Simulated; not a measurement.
# NaHF₂: Seebeck coefficient against doping

NaHF₂ (space group C2, No. 5); a = 4.957 Å, b = 5.646 Å, c = 3.140 Å and β = 100.4°. Bands from the unnamed code (r²SCAN, 10 × 10 × 12 k-points) were interpolated to a fine mesh. Transport follows from them with one relaxation time τ for all states and with bands that stay as they are when carriers are added. The cell was relaxed with PBEsol.

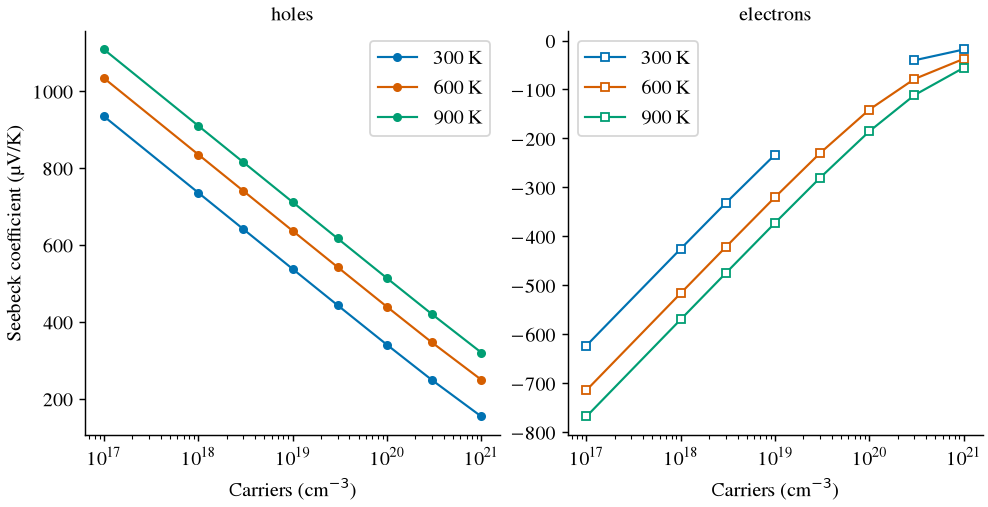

At 300 K and 10¹⁹ carriers per cm³, S is 538 µV/K for holes and −233 µV/K for electrons. The density-of-states masses at 300 K, all valleys counted, are 7.2 m_e for holes and 0.59 m_e for electrons; the heavier side has the larger |S|. Between 10¹⁸ and 10¹⁹ cm⁻³ |S| of electrons falls by 192 µV/K, close to (k_B/e) ln 10 = 198 µV/K, the step per tenfold doping when carriers are few enough for Boltzmann statistics. Heating from 300 to 900 K raises |S| at every doping shown. A crystal with so wide a gap can hardly be doped like this; the curves show what its bands alone would give. Points that the mesh of k-points doesn't resolve are missing. Whether NaHF₂ takes this structure at room conditions isn't tested here.

Values given without a source come from calculations.

Wall times in the study that this comes from, which may hold more runs than are used here (unnamed code, r2SCAN+D3(BJ), NaHF2, 4 atoms, k-mesh 6×6×8, cutoff 500 eV), all on 2 threads of Arm Neoverse V1, shared host:

| run | dense mesh | wall time |
| --- | --- | --- |
| SCF | – | 8.6 s |
| SCF, dense-mesh levels and bands, from a saved state | 10×10×12 | 28 s |
| SCF and states at listed k-points, from a saved state | – | 13 s |
